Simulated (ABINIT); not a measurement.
## InP (F-43m): one start, several treatments of the self-energy

Wanted: the gap of InP (F-43m) under several approximations, with cost.

Method: PBE and many-body steps on it, plane waves, in ABINIT 10.8.3.

The database entry behind the starting cell differs from later determinations by our own check (0.1 to 0.3 % short, probably kX units), so it need not match the best structure at ambient conditions.

### 1. The starting structure

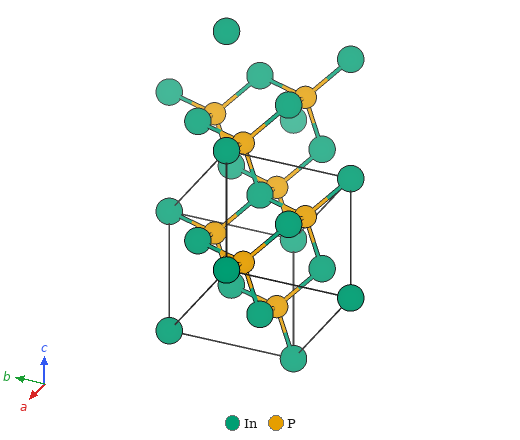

The cell as given, from a free direction (indium teal, phosphorus orange). 1×1×2 cells are drawn. This picture shows the conventional cell, with its axes. Bonds to atoms that aren't drawn are left out. Some periodic images of atoms are drawn too.

The cell and positions come from the Crystallography Open Database and are kept as given unless a step says otherwise.

### 2. Empty states on the mesh, 6×6×6 mesh, 167 bands

This step: ABINIT 10.8.3; DFT, PBE, plane waves, norm-conserving pseudopotentials.

The sums over transitions need many empty states on a uniform mesh; this step solves for them.

Input file run.abi:

```
acell 3*1.0 Angstrom
rprim 
  0.000000000000 2.930500000000 2.930500000000
  2.930500000000 -0.000000000000 2.930500000000
  2.930500000000 2.930500000000 0.000000000000
ntypat 2
znucl 49 15
natom 2
typat 1 2
xred 
  0.000000000000 0.000000000000 0.000000000000
  0.250000000000 0.250000000000 0.250000000000
pp_dirpath "pseudos"
pseudos "In.upf, P.upf"
ecut 31
ngkpt 6 6 6
nshiftk 1
shiftk 0 0 0
kptopt 1
chksymbreak 0
irdden 1
istwfk *1
nband 167
prtvol 0
optdriver 6
gwr_task "HDIAGO"
paral_kgb 0
occopt 1
indata_prefix "in"
outdata_prefix "out"
tmpdata_prefix "tmp"
```

Command:

```bash
$ OMP_NUM_THREADS=1 mpirun -n 4 abinit run.abi > log
```

What it wrote:

```text
.Version 10.8.3 of ABINIT. v10.8.2 released Aug 2026.

 Symmetries : space group F-4 3 m (#216); Bravais cF (face-center cubic)
[... echo of the input left out ...]
== DATASET  1 ==================================================================
-   mpi_nproc: 4, omp_nthreads: 1 (-1 if OMP is not activated)

--- !DatasetInfo
iteration_state: {dtset: 1, }
dimensions: {natom: 2, nkpt: 16, mband: 167, nsppol: 1, nspinor: 1, nspden: 1, mpw: 2822, }
cutoff_energies: {ecut:  31.0, pawecutdg:  -1.0, }
[...]
Direct band gap semiconductor
 Fundamental gap:     0.709 (eV)
   VBM:     4.474 (eV) at k: [ 0.0000E+00,  0.0000E+00,  0.0000E+00]
   CBM:     5.183 (eV) at k: [ 0.0000E+00,  0.0000E+00,  0.0000E+00]
 Direct gap:         0.709 (eV) at k: [ 0.0000E+00,  0.0000E+00,  0.0000E+00]

== END DATASET(S) ==============================================================
================================================================================

 -outvars: echo values of variables after computation  --------
           etotal      0.0000000000E+00
            nband         167
             nkpt          16
          spgroup         216
 [... the other variables as echoed above ...]

 Calculation completed.
```

Elapsed: 44 s, on 4 MPI ranks of AMD EPYC 9R14 (Zen 4), shared host; peak memory 2 GiB; 2.9 min of CPU time.

Numbers from this step:

```yaml
gap: 0.7094 eV
k_of_the_valence_top: 0, 0, 0
k_of_the_conduction_bottom: 0, 0, 0
least_direct_gap: 0.7094 eV
k_points_computed: 16
lowest_point_of_the_top_converged_band_above_the_valence_top: 108.3982 eV
```

On this mesh the gap is 0.709 eV.

The density comes from a self-consistent run that is not shown.

### 3. Screening, 6×6×6 mesh, 159 bands, screening to 190.5 eV

The RPA dielectric matrix is built and inverted for each q.

This step: RPA screening on PBE, plane waves, norm-conserving pseudopotentials.

run.abi, as its differences from that of step 2:

```diff
@@ -20,10 +20,11 @@
 chksymbreak 0
-irdden 1
 istwfk *1
-nband 167
-prtvol 0
-optdriver 6
-gwr_task "HDIAGO"
-paral_kgb 0
 occopt 1
+irdwfk 1
+optdriver 3
+nband 159
+ecuteps 7
+inclvkb 2
+awtr 1
+symchi 1
 indata_prefix "in"
```

What it wrote:

```text
.Version 10.8.3 of ABINIT. v10.8.2 released Aug 2026.

 Symmetries : space group F-4 3 m (#216); Bravais cF (face-center cubic)
[... echo of the input left out ...]
== DATASET  1 ==================================================================
-   mpi_nproc: 4, omp_nthreads: 1 (-1 if OMP is not activated)

--- !DatasetInfo
iteration_state: {dtset: 1, }
dimensions: {natom: 2, nkpt: 16, mband: 159, nsppol: 1, nspinor: 1, nspden: 1, mpw: 2822, }
cutoff_energies: {ecut:  31.0, pawecutdg:  -1.0, }
electrons: {nelect:   1.80000000E+01, charge:   0.00000000E+00, occopt:   1.00000000E+00, tsmear:   1.00000000E-02, }

 SCREENING: Calculation of the susceptibility and dielectric matrices

 Based on a program developped by R.W. Godby, V. Olevano, G. Onida, and L. Reining.
 Incorporated in ABINIT by V. Olevano, G.-M. Rignanese, and M. Torrent.
.Using double precision arithmetic ; gwpc =  8

[... cell and pseudopotentials left out ...]
--------------------------------------------------------------------------------

 ==== K-mesh for the wavefunctions ====
 Number of points in the irreducible wedge :    16
[... list of points left out ...]
 Together with 24 symmetry operations and time-reversal symmetry
 yields   216 points in the full Brillouin Zone.

 ==== Q-mesh for the screening function ====
 Number of points in the irreducible wedge :    16
[... list of points left out ...]
 Together with 24 symmetry operations and time-reversal symmetry
 yields   216 points in the full Brillouin Zone.

 setmesh: FFT mesh size selected  =    30x   30x   30
          total number of points  =        27000

 vcoul_init : cutoff-mode = AUXILIARY_FUNCTION
 q-points for optical limit:   1
     1)      0.000010    0.000020    0.000030

- screening: taking advantage of time-reversal symmetry
- Maximum band index for partially occupied states nbvw = 9
- Remaining bands to be divided among processors   nbcw = 150
- Number of bands treated by each node ~37

 Number of electrons calculated from density =   18.0000; Expected =   18.0000
 average of density, n =  0.052993
 r_s =    1.6516
 omega_plasma =   22.2058 [eV]

 calculating chi0 at frequencies [eV] :
  1    0.000000E+00    0.000000E+00
  2    0.000000E+00    2.220578E+01

--------------------------------------------------------------------------------
  q-point number  1        q = ( 0.000000, 0.000000, 0.000000) [r.l.u.]
--------------------------------------------------------------------------------
[... chi0 elements left out ...]
 For q-point:  0.000010 0.000020 0.000030
  dielectric constant =  19.8514
  dielectric constant without local fields =  21.0928

  Average fulfillment of the sum rule on Im[epsilon] for q-point    1 :    107.06  [%]
[... wings left out ...]
  q-point number  2        q = ( 0.166667, 0.000000, 0.000000) [r.l.u.]
--------------------------------------------------------------------------------
[... chi0 elements left out ...]
  Average fulfillment of the sum rule on Im[epsilon] for q-point    2 :    137.61  [%]

 [... 14 further q-points ...]
```

Elapsed: 2.4 min, on 4 MPI ranks; peak memory 1.8 GiB; 9.8 min of CPU time.

Numbers from this step:

```
ε∞ with local fields, on this mesh, along the program's q direction : 19.85
the same without local fields                                       : 21.09
plasma frequency                                                    : 22.21 eV
plane waves in the screening matrix                                 : 307
```

Local fields lower ε∞ by 6 %.

### 4. G0W0, Godby-Needs plasmon pole

The self-energy is evaluated for the states that the input lists, and the levels follow from it, in one-shot runs by the linearised quasiparticle equation.

This step: G0W0 on PBE, plane waves, norm-conserving pseudopotentials.

run.abi, as its differences from that of step 3:

```diff
@@ -23,8 +23,15 @@
 irdwfk 1
-optdriver 3
+optdriver 4
 nband 159
+gwcalctyp 0
+ecutsigx 31
+symsigma 1
+nkptgw 1
+kptgw 
+  0.0000000000 0.0000000000 0.0000000000
+bdgw 
+  7 13
 ecuteps 7
-inclvkb 2
-awtr 1
-symchi 1
+irdscr 1
+ppmodel 1
 indata_prefix "in"
```

What it wrote:

```text
.Version 10.8.3 of ABINIT. v10.8.2 released Aug 2026.

 Symmetries : space group F-4 3 m (#216); Bravais cF (face-center cubic)
[... echo of the input left out ...]
== DATASET  1 ==================================================================
-   mpi_nproc: 4, omp_nthreads: 1 (-1 if OMP is not activated)

--- !DatasetInfo
iteration_state: {dtset: 1, }
dimensions: {natom: 2, nkpt: 16, mband: 159, nsppol: 1, nspinor: 1, nspden: 1, mpw: 2822, }
cutoff_energies: {ecut:  31.0, pawecutdg:  -1.0, }
electrons: {nelect:   1.80000000E+01, charge:   0.00000000E+00, occopt:   1.00000000E+00, tsmear:   1.00000000E-02, }

 SIGMA: Calculation of the GW corrections

 Based on a program developped by R.W. Godby, V. Olevano, G. Onida, and L. Reining.
 Incorporated in ABINIT by V. Olevano, G.-M. Rignanese, and M. Torrent.
.Using double precision arithmetic ; gwpc =  8

[... cell and pseudopotentials left out ...]
--------------------------------------------------------------------------------

 ==== K-mesh for the wavefunctions ====
 Number of points in the irreducible wedge :    16
[... list of points left out ...]
 Together with 24 symmetry operations and time-reversal symmetry
 yields   216 points in the full Brillouin Zone.

 ==== Q-mesh for screening function ====
 Number of points in the irreducible wedge :    16
[... list of points left out ...]
 Together with 24 symmetry operations and time-reversal symmetry
 yields   216 points in the full Brillouin Zone.

 vcoul_init : cutoff-mode = AUXILIARY_FUNCTION
 q-points for optical limit:   1
     1)      0.000010    0.000020    0.000030
 setmesh: FFT mesh size selected  =    40x   40x   40
          total number of points  =        64000

 Number of electrons calculated from density =   18.0000; Expected =   18.0000
 average of density, n =  0.052993
 r_s =    1.6516
 omega_plasma =   22.2058 [eV]

 === KS Band Gaps ===
  >>>> For spin  1
   Minimum direct gap =   0.7094 [eV], located at k-point      :   0.0000  0.0000  0.0000
   Fundamental gap    =   0.7094 [eV], Top of valence bands at :   0.0000  0.0000  0.0000
                                       Bottom of conduction at :   0.0000  0.0000  0.0000
 SIGMA fundamental parameters:
 PLASMON POLE MODEL  1
 number of plane-waves for SigmaX                 2741
 number of plane-waves for SigmaC and W            307
 number of plane-waves for wavefunctions          2741
 number of bands                                   159
 number of independent spin polarizations            1
 number of spinorial components                      1
 number of k-points in IBZ                          16
 number of q-points in IBZ                          16
 number of symmetry operations                      24
 number of k-points in BZ                          216
 number of q-points in BZ                          216
 number of frequencies for dSigma/dE                 9
 frequency step for dSigma/dE [eV]                0.25
 number of omega for Sigma on real axis              0
 max omega for Sigma on real axis  [eV]           0.00
 zcut for avoiding poles [eV]                     0.10

 EPSILON^-1 parameters (SCR file):
 dimension of the eps^-1 matrix on file            307
 dimension of the eps^-1 matrix used               307
 number of plane-waves for wavefunctions          2741
 number of bands                                   159
 number of q-points in IBZ                          16
 number of frequencies                               2
 number of real frequencies                          1
 number of imag frequencies                          1

 matrix elements of self-energy operator (all in [eV])

 Perturbative Calculation

--- !SelfEnergy_ee
iteration_state: {dtset: 1, }
kpoint     : [   0.000,    0.000,    0.000, ]
spin       : 1
KS_gap     :    0.709
QP_gap     :    1.047
Delta_QP_KS:    0.338
data: !SigmaeeData |
     Band     E0 <VxcDFT>   SigX SigC(E0)      Z dSigC/dE  Sig(E)    E-E0       E
        7   4.474 -12.512 -14.020   0.891   0.772  -0.295 -12.989  -0.477   3.997
        8   4.474 -12.512 -14.020   0.891   0.772  -0.295 -12.989  -0.477   3.997
        9   4.474 -12.512 -14.020   0.891   0.772  -0.295 -12.989  -0.477   3.997
       10   5.183 -11.301  -7.852  -3.626   0.786  -0.272 -11.439  -0.139   5.044
       11   8.562 -10.224  -6.460  -3.987   0.790  -0.266 -10.400  -0.175   8.387
       12   8.562 -10.224  -6.460  -3.987   0.790  -0.266 -10.400  -0.175   8.387
       13   8.562 -10.224  -6.460  -3.987   0.790  -0.266 -10.400  -0.175   8.387

== END DATASET(S) ==============================================================
================================================================================

 -outvars: echo values of variables after computation  --------
           etotal      0.0000000000E+00
            nband         159
             nkpt          16
          spgroup         216
 [... the other variables as echoed above ...]

 Calculation completed.
```

Wall time 21 s (4 MPI ranks); peak memory 1.8 GiB; 84 s of CPU time.

Numbers from this step:

```yaml
g0w0_gap_on_the_points_computed: 1.047 eV
starting_gap_on_the_mesh: 0.7094 eV
k_of_the_valence_top: 0, 0, 0
k_of_the_conduction_bottom: 0, 0, 0
z_at_the_valence_top: 0.772
z_at_the_conduction_bottom: 0.786
least_direct_g0w0_gap_on_the_computed_points: 1.047 eV
```

The gap on the mesh goes from 0.71 eV to 1.05 eV, a correction of +0.34 eV.

### 5. G0W0, Hybertsen-Louie plasmon pole

run.abi, as its differences from that of step 4:

```diff
@@ -35,3 +35,3 @@
 irdscr 1
-ppmodel 1
+ppmodel 2
 indata_prefix "in"
```

What it wrote:

```text
.Version 10.8.3 of ABINIT. v10.8.2 released Aug 2026.

 Symmetries : space group F-4 3 m (#216); Bravais cF (face-center cubic)
[... echo of the input left out ...]
== DATASET  1 ==================================================================
-   mpi_nproc: 4, omp_nthreads: 1 (-1 if OMP is not activated)

--- !DatasetInfo
iteration_state: {dtset: 1, }
dimensions: {natom: 2, nkpt: 16, mband: 159, nsppol: 1, nspinor: 1, nspden: 1, mpw: 2822, }
cutoff_energies: {ecut:  31.0, pawecutdg:  -1.0, }
electrons: {nelect:   1.80000000E+01, charge:   0.00000000E+00, occopt:   1.00000000E+00, tsmear:   1.00000000E-02, }

 SIGMA: Calculation of the GW corrections

 Based on a program developped by R.W. Godby, V. Olevano, G. Onida, and L. Reining.
 Incorporated in ABINIT by V. Olevano, G.-M. Rignanese, and M. Torrent.
.Using double precision arithmetic ; gwpc =  8

[... cell and pseudopotentials left out ...]
--------------------------------------------------------------------------------

 ==== K-mesh for the wavefunctions ====
 Number of points in the irreducible wedge :    16
[... list of points left out ...]
 Together with 24 symmetry operations and time-reversal symmetry
 yields   216 points in the full Brillouin Zone.

 ==== Q-mesh for screening function ====
 Number of points in the irreducible wedge :    16
[... list of points left out ...]
 Together with 24 symmetry operations and time-reversal symmetry
 yields   216 points in the full Brillouin Zone.

 vcoul_init : cutoff-mode = AUXILIARY_FUNCTION
 q-points for optical limit:   1
     1)      0.000010    0.000020    0.000030
 setmesh: FFT mesh size selected  =    40x   40x   40
          total number of points  =        64000

 Number of electrons calculated from density =   18.0000; Expected =   18.0000
[...]
number of q-points in BZ                          216
 number of frequencies for dSigma/dE                 9
 frequency step for dSigma/dE [eV]                0.25
 number of omega for Sigma on real axis              0
 max omega for Sigma on real axis  [eV]           0.00
 zcut for avoiding poles [eV]                     0.10

 EPSILON^-1 parameters (SCR file):
 dimension of the eps^-1 matrix on file            307
 dimension of the eps^-1 matrix used               307
 number of plane-waves for wavefunctions          2741
 number of bands                                   159
 number of q-points in IBZ                          16
 number of frequencies                               2
 number of real frequencies                          1
 number of imag frequencies                          1

 matrix elements of self-energy operator (all in [eV])

 Perturbative Calculation

--- !SelfEnergy_ee
iteration_state: {dtset: 1, }
kpoint     : [   0.000,    0.000,    0.000, ]
spin       : 1
KS_gap     :    0.709
QP_gap     :    1.129
Delta_QP_KS:    0.420
data: !SigmaeeData |
     Band     E0 <VxcDFT>   SigX SigC(E0)      Z dSigC/dE  Sig(E)    E-E0       E
        7   4.474 -12.512 -14.020   0.388   0.821  -0.217 -13.432  -0.920   3.554
        8   4.474 -12.512 -14.020   0.388   0.821  -0.217 -13.432  -0.920   3.554
        9   4.474 -12.512 -14.020   0.388   0.821  -0.217 -13.432  -0.920   3.554
       10   5.183 -11.301  -7.852  -4.052   0.830  -0.205 -11.801  -0.500   4.683
       11   8.562 -10.224  -6.460  -4.279   0.832  -0.202 -10.652  -0.427   8.134
       12   8.562 -10.224  -6.460  -4.279   0.832  -0.202 -10.652  -0.427   8.134
       13   8.562 -10.224  -6.460  -4.279   0.832  -0.202 -10.652  -0.427   8.134

== END DATASET(S) ==============================================================
================================================================================

 -outvars: echo values of variables after computation  --------
           etotal      0.0000000000E+00
            nband         159
             nkpt          16
          spgroup         216
 [... the other variables as echoed above ...]

 Calculation completed.
```

Run time: 22 s. Hardware: 4 MPI ranks; peak memory 1.8 GiB.

Numbers from this step:

```yaml
g0w0_gap_on_the_points_computed: 1.129 eV
starting_gap_on_the_mesh: 0.7094 eV
k_of_the_valence_top: 0, 0, 0
k_of_the_conduction_bottom: 0, 0, 0
z_at_the_valence_top: 0.821
z_at_the_conduction_bottom: 0.83
least_direct_g0w0_gap_on_the_computed_points: 1.129 eV
```

Against G0W0 in ABINIT (6×6×6 mesh, 159 bands, screening to 190.5 eV, Godby-Needs plasmon pole), the gap moves by +0.082 eV.

### 6. G0W0, von der Linden-Horsch plasmon pole

run.abi, as its differences from that of step 5:

```diff
@@ -35,3 +35,3 @@
 irdscr 1
-ppmodel 2
+ppmodel 3
 indata_prefix "in"
```

What it wrote:

```text
.Version 10.8.3 of ABINIT. v10.8.2 released Aug 2026.

 Symmetries : space group F-4 3 m (#216); Bravais cF (face-center cubic)
[... echo of the input left out ...]
== DATASET  1 ==================================================================
-   mpi_nproc: 4, omp_nthreads: 1 (-1 if OMP is not activated)

--- !DatasetInfo
iteration_state: {dtset: 1, }
dimensions: {natom: 2, nkpt: 16, mband: 159, nsppol: 1, nspinor: 1, nspden: 1, mpw: 2822, }
cutoff_energies: {ecut:  31.0, pawecutdg:  -1.0, }
[...]
11   8.562 -10.224  -6.460  -4.402   0.844  -0.185 -10.762  -0.538   8.024
       12   8.562 -10.224  -6.460  -4.402   0.844  -0.185 -10.762  -0.538   8.024
       13   8.562 -10.224  -6.460  -4.402   0.844  -0.185 -10.762  -0.538   8.024

== END DATASET(S) ==============================================================
================================================================================

 -outvars: echo values of variables after computation  --------
           etotal      0.0000000000E+00
            nband         159
             nkpt          16
          spgroup         216
 [... the other variables as echoed above ...]

 Calculation completed.
```

It took 11 s on 4 MPI ranks; peak memory 1.5 GiB; 41 s of CPU time.

This step gave:

| Quantity | Value |
| --- | --- |
| G0W0 gap on the points computed | 1.012 eV |
| starting gap on the mesh | 0.7094 eV |
| k of the valence top | 0, 0, 0 |
| k of the conduction bottom | 0, 0, 0 |
| least direct G0W0 gap on the computed points | 1.012 eV |

Against G0W0 in ABINIT (6×6×6 mesh, 159 bands, screening to 190.5 eV, Godby-Needs plasmon pole), the gap moves by −0.035 eV.

### 7. G0W0, Engel-Farid plasmon pole

run.abi, as its differences from that of step 6:

```diff
@@ -35,3 +35,3 @@
 irdscr 1
-ppmodel 3
+ppmodel 4
 indata_prefix "in"
```

What it wrote:

```text
.Version 10.8.3 of ABINIT. v10.8.2 released Aug 2026.

 Symmetries : space group F-4 3 m (#216); Bravais cF (face-center cubic)
[... echo of the input left out ...]
== DATASET  1 ==================================================================
-   mpi_nproc: 4, omp_nthreads: 1 (-1 if OMP is not activated)

--- !DatasetInfo
iteration_state: {dtset: 1, }
dimensions: {natom: 2, nkpt: 16, mband: 159, nsppol: 1, nspinor: 1, nspden: 1, mpw: 2822, }
cutoff_energies: {ecut:  31.0, pawecutdg:  -1.0, }
[...]
11   8.562 -10.224  -6.460  -4.130   0.800  -0.250 -10.517  -0.293   8.269
       12   8.562 -10.224  -6.460  -4.130   0.800  -0.250 -10.517  -0.293   8.269
       13   8.562 -10.224  -6.460  -4.130   0.800  -0.250 -10.517  -0.293   8.269

== END DATASET(S) ==============================================================
================================================================================

 -outvars: echo values of variables after computation  --------
           etotal      0.0000000000E+00
            nband         159
             nkpt          16
          spgroup         216
 [... the other variables as echoed above ...]

 Calculation completed.
```

Wall time 10 s (4 MPI ranks); peak memory 1.6 GiB; 38 s of CPU time.

Numbers from this step:

```
G0W0 gap on the points computed              : 0.9630 eV
starting gap on the mesh                     : 0.7094 eV
k of the valence top                         : 0, 0, 0
k of the conduction bottom                   : 0, 0, 0
least direct G0W0 gap on the computed points : 0.9630 eV
```

Against G0W0 in ABINIT (6×6×6 mesh, 159 bands, screening to 190.5 eV, Godby-Needs plasmon pole), the gap moves by −0.084 eV.

(Part 1 of 2 ends here.)

[Paths, hosts, dates, memory and timing lines, banners, echoed tables and standing remarks are left out of the program output.]

[Logs are printed without paths, hosts, clocks, repeated set-up lines and the standing remarks that a program may print on its own settings, such as how far it seeks lower states.]

[Runs of the session that timed out or met a known fault of the program may be left out.]

[Hosts, paths, dates, database ids (printed as entryN), source tags and the programs' standing remarks are cut or masked in the printed files.]

[G0W0 gaps are taken among the corrected bands and points alone; a level outside them can change the order at an edge.]

[Where the unnamed code stands beside ABINIT at settings called matched, ABINIT's density can come from a denser mesh and the files from another edition; pairs whose starting gaps differed by over 0.03 eV were left out, so agreement reads better than it is.]
